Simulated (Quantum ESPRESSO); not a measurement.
# TePb (Fm-3m): functionals and potentials for phonons, part 2 of 5

Aim: how far do the phonons of TePb (Fm-3m) hang on the functional and the potentials?

Quantum ESPRESSO 7.5; DFT LDA, scalar-relativistic, plane waves, GBRV ultrasoft pseudopotentials.

So far. Step 2 (A probe with smearing): A gap of 0.62 eV opens on this mesh, so the crystal is taken as an insulator; the start stands at -1.8 GPa. Step 4 (Self-consistent run for the response): The cell stands at 0.019 GPa, close enough for phonons.

## (5) Zone-centre response

At q = 0 one unit cell holds all displacements; symmetry groups them into irreducible representations that are solved one by one. The response to a field gives ε∞ and the Born charges, which polar modes need.

File ph.in:

```
phonons
&INPUTPH
  prefix = 'x'
  outdir = './tmp'
  fildyn = 'g.dyn'
  tr2_ph = 1.0d-18
  epsil  = .true.
/
0.000000000000 0.000000000000 0.000000000000
```

On the command line:

```
$ OMP_NUM_THREADS=1 mpirun -n 4 ph.x -nk 4 -in ph.in > ph.out
```

The program printed:

```text
[banners, grids, parts of the stress and lines that vanish by symmetry left out]
[banner, memory and clock lines left out]
Program PHONON v.7.5

     ./tmp/x.save/

     IMPORTANT: XC functional enforced from input :
     Exchange-correlation= PZ
                           (   1   1   0   0   0   0   0)
     Any further DFT definition will be discarded
     Please, verify this is what you really want

     G-vector sticks info

     Check: negative core charge=   -0.000002

     negative rho (up, down):  1.605E-02 0.000E+00
     Reading collected, re-writing distributed wavefunctions in ./tmp/

     Number and degeneracy of irreps per q-point
       N         xq(1)         xq(2)         xq(3)   N irreps
       1   0.000000000   0.000000000   0.000000000       2
        3   3

     Calculation of q =    0.0000000   0.0000000   0.0000000

     phonons

     bravais-lattice index     =            2
     lattice parameter (alat)  =      12.0436  a.u.
     unit-cell volume          =     436.7208 (a.u.)^3
     number of atoms/cell      =            2
     number of atomic types    =            2
     kinetic-energy cut-off    =      40.0000  Ry
     charge density cut-off    =     240.0000  Ry
     convergence threshold     =      1.0E-18
     beta                      =       0.7000
     number of iterations used =            4
     Exchange-correlation= PZ
                           (   1   1   0   0   0   0   0)

     celldm(1)=   12.04355  celldm(2)=    0.00000  celldm(3)=    0.00000
     celldm(4)=    0.00000  celldm(5)=    0.00000  celldm(6)=    0.00000

     crystal axes: (cart. coord. in units of alat)
               a(1) = ( -0.5000  0.0000  0.5000 )
               a(2) = (  0.0000  0.5000  0.5000 )
               a(3) = ( -0.5000  0.5000  0.0000 )

     reciprocal axes: (cart. coord. in units 2 pi/alat)
               b(1) = ( -1.0000 -1.0000  1.0000 )
               b(2) = (  1.0000  1.0000  1.0000 )
               b(3) = ( -1.0000  1.0000 -1.0000 )

     Atoms inside the unit cell:

     Cartesian axes

     site n.  atom      mass           positions (alat units)
        1  Te    127.6000   tau(    1) = (   -0.50000    0.50000    0.50000  )
        2  Pb    207.2000   tau(    2) = (    0.00000    0.00000    0.00000  )

     Computing dynamical matrix for
                    q = (   0.0000000   0.0000000   0.0000000 )

     49 Sym.Ops. (with q -> -q+G )

     G cutoff =  881.7811  (  27317 G-vectors)     FFT grid: ( 45, 45, 45)
     G cutoff =  587.8541  (  15009 G-vectors)  smooth grid: ( 36, 36, 36)
     number of k points=    29
                       cart. coord. in units 2pi/alat
        k(    1) = (   0.0000000   0.0000000   0.0000000), wk =   0.0039062
        k(    2) = (  -0.1250000   0.1250000  -0.1250000), wk =   0.0312500
        k(    3) = (  -0.2500000   0.2500000  -0.2500000), wk =   0.0312500
        [... further k-points left out ...]

     PseudoPot. # 1 for Te read from file:
     ./pseudo/Te.upf
     Pseudo is Ultrasoft + core correction, Zval =  6.0
     Using radial grid of  891 points,  5 beta functions with:
                l(1) =   0
                l(2) =   0
                l(3) =   1
                l(4) =   1
                l(5) =   2
     Q(r) pseudized with  6 coefficients,  rinner =    1.800   1.800   1.800
                                                       1.800   1.800

     PseudoPot. # 2 for Pb read from file:
     ./pseudo/Pb.upf
     Pseudo is Ultrasoft + core correction, Zval = 14.0
     Using radial grid of  899 points,  6 beta functions with:
                l(1) =   0
                l(2) =   0
                l(3) =   1
                l(4) =   1
                l(5) =   2
                l(6) =   2
     Q(r) pseudized with  6 coefficients,  rinner =    1.000   1.000   1.000
                                                       1.000   1.000

     Mode symmetry, O_h (m-3m)  point group:

     Electric field:
     Dielectric constant
     Born effective charges as d Force / d E

     Atomic displacements:
     There are    2 irreducible representations

     Representation     1      3 modes -  To be done

     Representation     2      3 modes -  To be done

     Alpha used in Ewald sum =   2.3000

     negative rho (up, down):  1.605E-02 0.000E+00

     Electric Fields Calculation

      iter #   1   av.it.:   7.1
      thresh= 1.000E-02 alpha_mix =  0.700 |ddv_scf|^2 =  1.725E-07

      iter #   2   av.it.:  15.6
      thresh= 4.154E-05 alpha_mix =  0.700 |ddv_scf|^2 =  2.196E-08

      iter #   3   av.it.:  15.7
      thresh= 1.482E-05 alpha_mix =  0.700 |ddv_scf|^2 =  1.323E-09

      iter #   4   av.it.:  15.7
      thresh= 3.637E-06 alpha_mix =  0.700 |ddv_scf|^2 =  3.882E-11

      iter #   5   av.it.:  15.7
      thresh= 6.231E-07 alpha_mix =  0.700 |ddv_scf|^2 =  2.954E-13

      iter #   6   av.it.:  15.3
      thresh= 5.435E-08 alpha_mix =  0.700 |ddv_scf|^2 =  6.248E-16

      iter #   7   av.it.:  16.3
      thresh= 2.500E-09 alpha_mix =  0.700 |ddv_scf|^2 =  2.694E-17

      iter #   8   av.it.:  16.3
      thresh= 5.191E-10 alpha_mix =  0.700 |ddv_scf|^2 =  4.597E-19

     End of electric fields calculation

          Dielectric constant in cartesian axis

          (      36.660439337      -0.000000000      -0.000000000 )
          (      -0.000000000      36.660439337      -0.000000000 )
          (      -0.000000000       0.000000000      36.660439337 )

          Effective charges (d Force / dE) in cartesian axis without acoustic sum rule applied (asr)

           atom    1  Te    Mean Z*:       -5.99890
      Ex  (       -5.99890        0.00000        0.00000 )
      Ey  (       -0.00000       -5.99890       -0.00000 )
      Ez  (        0.00000       -0.00000       -5.99890 )
           atom    2  Pb    Mean Z*:        5.92956
      Ex  (        5.92956       -0.00000        0.00000 )
      Ey  (       -0.00000        5.92956       -0.00000 )
      Ez  (        0.00000       -0.00000        5.92956 )

          Effective charges Sum: Mean:       -0.06933
             -0.06933       -0.00000        0.00000
              0.00000       -0.06933       -0.00000
              0.00000       -0.00000       -0.06933

          Effective charges (d Force / dE) in cartesian axis with asr applied:
           atom    1  Te    Mean Z*:       -5.96423
      E*x (       -5.96423        0.00000        0.00000 )
      E*y (        0.00000       -5.96423       -0.00000 )
      E*z (        0.00000        0.00000       -5.96423 )
           atom    2  Pb    Mean Z*:        5.96423
      E*x (        5.96423       -0.00000       -0.00000 )
      E*y (       -0.00000        5.96423        0.00000 )
      E*z (       -0.00000       -0.00000        5.96423 )

     Representation #   1 modes #   1   2   3

     Self-consistent Calculation

      iter #   1   av.it.:   8.4
      thresh= 1.000E-02 alpha_mix =  0.700 |ddv_scf|^2 =  1.570E-06

      iter #   2   av.it.:  16.7
      thresh= 1.253E-04 alpha_mix =  0.700 |ddv_scf|^2 =  5.967E-07

      iter #   3   av.it.:  16.1
      thresh= 7.725E-05 alpha_mix =  0.700 |ddv_scf|^2 =  3.742E-10

      iter #   4   av.it.:  17.1
      thresh= 1.935E-06 alpha_mix =  0.700 |ddv_scf|^2 =  1.942E-11

      iter #   5   av.it.:  17.1
      thresh= 4.407E-07 alpha_mix =  0.700 |ddv_scf|^2 =  7.641E-13

      iter #   6   av.it.:  16.3
      thresh= 8.741E-08 alpha_mix =  0.700 |ddv_scf|^2 =  1.334E-15

[...]
End of self-consistent calculation

     Convergence has been achieved

     Representation #   2 modes #   4   5   6

     Self-consistent Calculation

[...]
iter #   2   av.it.:  15.7
      thresh= 1.699E-05 alpha_mix =  0.700 |ddv_scf|^2 =  4.739E-09

      iter #   3   av.it.:  16.4
      thresh= 6.884E-06 alpha_mix =  0.700 |ddv_scf|^2 =  2.562E-10

      iter #   4   av.it.:  16.5
      thresh= 1.601E-06 alpha_mix =  0.700 |ddv_scf|^2 =  8.474E-12

      iter #   5   av.it.:  16.7
      thresh= 2.911E-07 alpha_mix =  0.700 |ddv_scf|^2 =  3.732E-14

      iter #   6   av.it.:  16.1
      thresh= 1.932E-08 alpha_mix =  0.700 |ddv_scf|^2 =  6.015E-16

      iter #   7   av.it.:  16.3
      thresh= 2.453E-09 alpha_mix =  0.700 |ddv_scf|^2 =  9.088E-18

      iter #   8   av.it.:  16.7
      thresh= 3.015E-10 alpha_mix =  0.700 |ddv_scf|^2 =  7.031E-20

     End of self-consistent calculation

     Convergence has been achieved

     Number of q in the star =    1
     List of q in the star:
          1   0.000000000   0.000000000   0.000000000

          Dielectric constant in cartesian axis

          (      36.660439337      -0.000000000      -0.000000000 )
          (      -0.000000000      36.660439337      -0.000000000 )
          (      -0.000000000       0.000000000      36.660439337 )

          Effective charges (d Force / dE) in cartesian axis without acoustic sum rule applied (asr)

           atom    1  Te    Mean Z*:       -5.99890
      Ex  (       -5.99890        0.00000        0.00000 )
      Ey  (       -0.00000       -5.99890       -0.00000 )
      Ez  (        0.00000       -0.00000       -5.99890 )
           atom    2  Pb    Mean Z*:        5.92956
      Ex  (        5.92956       -0.00000        0.00000 )
      Ey  (       -0.00000        5.92956       -0.00000 )
      Ez  (        0.00000       -0.00000        5.92956 )

          Effective charges Sum: Mean:       -0.06933
             -0.06933       -0.00000        0.00000
              0.00000       -0.06933       -0.00000
              0.00000       -0.00000       -0.06933

          Effective charges (d Force / dE) in cartesian axis with asr applied:
           atom    1  Te    Mean Z*:       -5.96423
      E*x (       -5.96423        0.00000        0.00000 )
      E*y (        0.00000       -5.96423       -0.00000 )
      E*z (        0.00000        0.00000       -5.96423 )
           atom    2  Pb    Mean Z*:        5.96423
      E*x (        5.96423       -0.00000       -0.00000 )
      E*y (       -0.00000        5.96423        0.00000 )
      E*z (       -0.00000       -0.00000        5.96423 )

     Diagonalizing the dynamical matrix

     q = (    0.000000000   0.000000000   0.000000000 )

 **************************************************************************
     freq (    1) =      -0.142613 [THz] =      -4.757071 [cm-1]
     freq (    2) =      -0.142613 [THz] =      -4.757071 [cm-1]
     freq (    3) =      -0.142613 [THz] =      -4.757071 [cm-1]
     freq (    4) =       1.278890 [THz] =      42.659175 [cm-1]
     freq (    5) =       1.278890 [THz] =      42.659175 [cm-1]
     freq (    6) =       1.278890 [THz] =      42.659175 [cm-1]
 **************************************************************************

     Mode symmetry, O_h (m-3m)  point group:

     freq (   1-   3) =         -4.8  [cm-1]   --> T_1u G_15  G_4- I
     freq (   4-   6) =         42.7  [cm-1]   --> T_1u G_15  G_4- I
```

Run time: 77 s. Hardware: 4 MPI ranks of Intel Xeon Platinum 8488C (Sapphire Rapids), shared host; 5.1 min of CPU time.

Numbers from this step:

| Quantity | Value |
| --- | --- |
| miss of the charge sum rule | 0.06934 e |
| largest acoustic frequency at the zone centre before the sum rule | -4.76 cm⁻¹ |
| highest optical zone-centre mode (no LO-TO term) | 42.66 cm⁻¹ |
| lowest optical zone-centre mode | 42.66 cm⁻¹ |
| mean high-frequency dielectric constant | 36.66 |
| largest Born charge in size (third of the trace) | 5.999 e |

Born charge (rows field, columns displacement), before the sum rule (e), principal values of the symmetric part by kind of site:

```csv
atom,atoms with these values,low,middle,high,mean
Te1,1,-6.00,-6.00,-6.00,-6.00
Pb2,1,5.93,5.93,5.93,5.93
```

In full for Te1:

```
-6.00  0.00  0.00
 0.00 -6.00  0.00
 0.00  0.00 -6.00
```

High-frequency dielectric tensor:

```
36.66  0.00  0.00
 0.00 36.66  0.00
 0.00  0.00 36.66
```

The acoustic modes at Γ come out as far as 4.8 cm⁻¹ from zero, where they should vanish, a small numerical error; the Born charges miss their sum rule by 0.069 e, too much: mesh or cutoff is short for the field response.

## (6) Modes with the sum rule

A rigid shift of the crystal must cost nothing, but grids and finite bases break this; the acoustic sum rule is imposed before the matrix is diagonalised again. With Born charges the intensities follow, and the static dielectric tensor.

File dynmat.in:

```
&INPUT
  fildyn = 'g.dyn'
  asr    = 'simple'
  fileig = 'dynmat.eig'
  lperm  = .true.
/
```

On the command line:

```
$ dynmat.x -in dynmat.in > dynmat.out
```

The program printed:

```text
[banner, memory and clock lines left out]
Program DYNMAT v.7.5

     Reading Dynamical Matrix from file g.dyn
     ...Force constants read
     ...epsilon and Z* read
     A direction for q was not specified:TO-LO splitting will be absent

     Polarizability (A^3 units)
     multiply by 0.077599 for Clausius-Mossotti correction
       183.647132   -0.000000   -0.000000
        -0.000000  183.647132    0.000000
        -0.000000   -0.000000  183.647132

     IR activities are in (D/A)^2/amu units

# mode   [cm-1]    [THz]      IR
    1     -0.00   -0.0000    0.0000
    2      0.00    0.0000    0.0000
    3      0.00    0.0000    0.0000
    4     42.91    1.2863   10.3926
    5     42.91    1.2863   10.3926
    6     42.91    1.2863   10.3926

Electronic dielectric permittivity tensor (relative, adimensional)
        36.660439   -0.000000   -0.000000
        -0.000000   36.660439    0.000000
        -0.000000   -0.000000   36.660439

 ... with zone-center polar mode contributions
       222.703982   -0.000000    0.000000
        -0.000000  222.703982    0.000000
         0.000000    0.000000  222.703982
```

The job ended after 0.64 s (1 thread).

Numbers from this step:

| Property | Result |
| --- | --- |
| highest optical zone-centre mode (no LO-TO term) | 42.91 cm⁻¹ |
| lowest optical zone-centre mode | 42.91 cm⁻¹ |
| mean static dielectric constant | 222.7 |

Unit eigenvectors of the mass-weighted matrix after the sum rule; no LO-TO term. The modes at Γ (shares of kinetic energy by element, %):

```csv
mode,frequency (cm⁻¹),symmetry,Te %,Pb %
1,0.0,acoustic,38,62
2,0.0,acoustic,38,62
3,0.0,acoustic,38,62
4,42.9,T1u,62,38
5,42.9,T1u,62,38
6,42.9,T1u,62,38
```

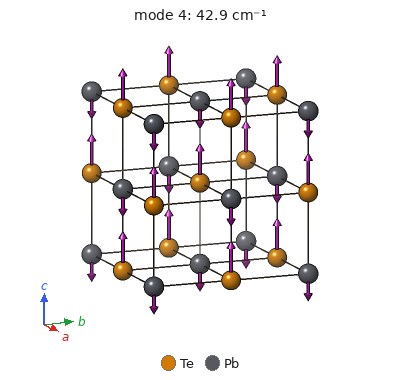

Displacement patterns of mode 4 at Γ; arrows are exaggerated. Some periodic images of atoms are drawn too.

Degenerate modes summed, no LO-TO term. Lines of the infrared spectrum (strongest = 100):

```csv
position (cm⁻¹),lines merged,label,"IR intensity, relative"
43,3,T1u,100
```

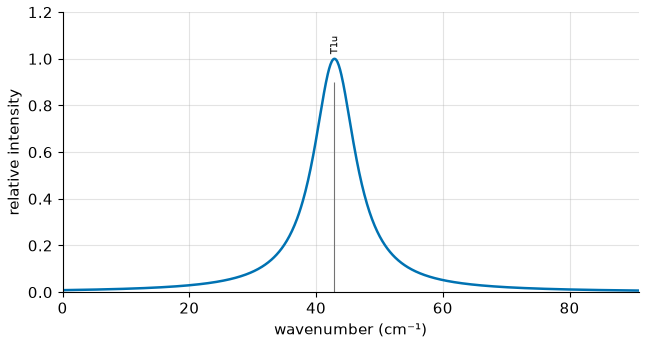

The infrared spectrum, broadened with Lorentzians of width 8 cm⁻¹; bars mark the lines.

Static dielectric tensor (ions relaxed, fixed cell):

```
222.7   0.0   0.0
  0.0 222.7   0.0
  0.0   0.0 222.7
```

The rule moves no optical mode by more than 0.3 cm⁻¹.

## (7) Modes along a direction of q (1 0 0)

A longitudinal polar mode sets up a macroscopic field that stiffens it; the term hangs on the direction from which q goes to zero.

File dynmat.in:

```
&INPUT
  fildyn = 'g.dyn'
  asr    = 'simple'
  fileig = 'dynmat.eig'
  q(1)   = 1.0
  q(2)   = 0.0
  q(3)   = 0.0
/
```

On the command line:

```
$ dynmat.x -in dynmat.in > dynmat.out
```

The program printed:

```text
[banner, memory and clock lines left out]
Program DYNMAT v.7.5

     Reading Dynamical Matrix from file g.dyn
     ...Force constants read
     ...epsilon and Z* read

     Polarizability (A^3 units)
     multiply by 0.077599 for Clausius-Mossotti correction
       183.647132   -0.000000   -0.000000
        -0.000000  183.647132    0.000000
        -0.000000   -0.000000  183.647132

     IR activities are in (D/A)^2/amu units

# mode   [cm-1]    [THz]      IR
    1     -0.00   -0.0000    0.0000
    2      0.00    0.0000    0.0000
    3      0.00    0.0000    0.0000
    4     42.91    1.2863   10.3926
    5     42.91    1.2863   10.3926
    6    105.75    3.1704   10.3926
```

Wall time 0.62 s (1 thread).

Numbers from this step:

| Property | Result |
| --- | --- |
| highest mode moved by the LO-TO term | 105.8 cm⁻¹ |

Zone-centre frequencies as printed; negative means imaginary. Modes:

```csv
mode,frequency (cm⁻¹)
1,0
2,0
3,0
4,42.91
5,42.91
6,105.8
```

The field moves one mode, from 43 to 106 cm⁻¹; the others stay.

## (8) Relaxation, PBE, GBRV ultrasoft

Each level has its own equilibrium cell, and frequencies belong to that cell.

The potential files change with the level, under the same file names as before.

This step: DFT PBE, scalar-relativistic, plane waves, GBRV ultrasoft pseudopotentials (Quantum ESPRESSO 7.5).

File relax.in:

```
&CONTROL
  calculation   = 'vc-relax'
  prefix        = 'x'
  outdir        = './tmp'
  pseudo_dir    = './pseudo'
  tprnfor       = .true.
  tstress       = .true.
  forc_conv_thr = 2.0d-05
  etot_conv_thr = 1.0d-07
  nstep         = 40
/
&SYSTEM
  ibrav       = 2
  celldm(1)   = 12.0435533
  nat         = 2
  ntyp        = 2
  ecutwfc     = 48
  ecutrho     = 288.0
  occupations = 'fixed'
  nbnd        = 12
/
&ELECTRONS
  conv_thr         = 1.0d-11
  mixing_beta      = 0.7
  electron_maxstep = 100
/
&IONS
/
&CELL
  press_conv_thr = 0.2
/
ATOMIC_SPECIES
 Te    127.6000  Te.upf
 Pb    207.2000  Pb.upf
ATOMIC_POSITIONS crystal
 Te     0.500000000   0.500000000   0.500000000
 Pb     0.000000000   0.000000000   0.000000000
K_POINTS automatic
 8 8 8 0 0 0
```

On the command line:

```
$ OMP_NUM_THREADS=1 mpirun -n 4 pw.x -nk 4 -in relax.in > relax.out
```

The program printed:

```text
[banners, grids, parts of the stress and lines that vanish by symmetry left out]
[banner, memory and clock lines left out]
Program PWSCF v.7.5

[...]
kinetic-energy cutoff     =      48.0000  Ry
     charge density cutoff     =     288.0000  Ry
     scf convergence threshold =      1.0E-11
[...]
energy convergence thresh.=      1.0E-07
     force convergence thresh. =      2.0E-05
     press convergence thresh. =      2.0E-01
     Exchange-correlation= SLA  PW   PBE  PBE
                           (   1   4   3   4   0   0   0)
[...]
48 Sym. Ops., with inversion, found
[...]
number of k points=    29
[...]
c_bands:  1 eigenvalues not converged
[...]
c_bands:  1 eigenvalues not converged
     c_bands:  1 eigenvalues not converged
     c_bands:  2 eigenvalues not converged
[...]
c_bands:  4 eigenvalues not converged
[...]
charge density cutoff     =     288.0000  Ry
     scf convergence threshold =      1.0E-13
[...]
press convergence thresh. =      2.0E-01
     Exchange-correlation= SLA  PW   PBE  PBE
                           (   1   4   3   4   0   0   0)
[...]
48 Sym. Ops., with inversion, found
[...]
number of k points=    29
[...]
c_bands:  1 eigenvalues not converged
[...]
End of self-consistent calculation
[...]
highest occupied, lowest unoccupied level (ev):     6.8135    7.6144
!    total energy              =    -190.71672354 Ry
[...]
convergence has been achieved in  14 iterations
[...]
atom    1 type  1   force =     0.00000000    0.00000000   -0.00000000
     atom    2 type  2   force =     0.00000000    0.00000000    0.00000000
     Total force =     0.000000     Total SCF correction =     0.000000
[...]
total   stress  (Ry/bohr**3)                   (kbar)     P=        0.04
[...]
XML data file, charge density, pseudopotentials, collected wavefunctions
```

The job ended after 45 s (4 MPI ranks).

The steps of the relaxation:

```csv
step,energy less that of the first step (eV),largest force (eV/Å),pressure (GPa),volume (Å³)
1,0.0000,0.0000,4.12,64.72
2,-0.0303,0.0000,2.98,66.09
3,-0.0533,0.0000,1.85,67.62
4,-0.0691,0.0000,0.36,69.95
5,-0.0698,0.0000,0.03,70.55
6,-0.0699,0.0000,0.00,70.60
7,-0.0699,0.0000,0.00,70.60
8,-0.0713,0.0000,0.00,70.60
```

```csv
"conventional cell, symmetrised",before,after,change
a (Å),6.373,6.561,+2.9 %
b (Å),6.373,6.561,+2.9 %
c (Å),6.373,6.561,+2.9 %
volume (Å³/atom),32.36,35.30,+9.1 %
```

Final coordinates:

```
Te Pb
1.0
    -3.28038    0.00000    3.28038
     0.00000    3.28038    3.28038
    -3.28038    3.28038    0.00000
Te Pb
1 1
Direct
  0.50000 0.50000 0.50000
  0.00000 0.00000 0.00000
```

Read from the output:

```
volume per atom   : 35.30 Å³
pressure          : 0.004 GPa
gap on the k-mesh : 0.8009 eV
```

The volume changes by +9.1 % from the cell with which this run began.

(Continued in part 3 of 5.)

[Host names and launcher messages were left out of these logs when they were recorded.]

[Logs are printed without paths, hosts, clocks, repeated set-up lines and the standing remarks that a program may print on its own settings, such as how far it seeks lower states.]

[Hosts, paths, dates, database ids (printed as entryN), source tags and the programs' standing remarks are cut or masked in the printed files.]
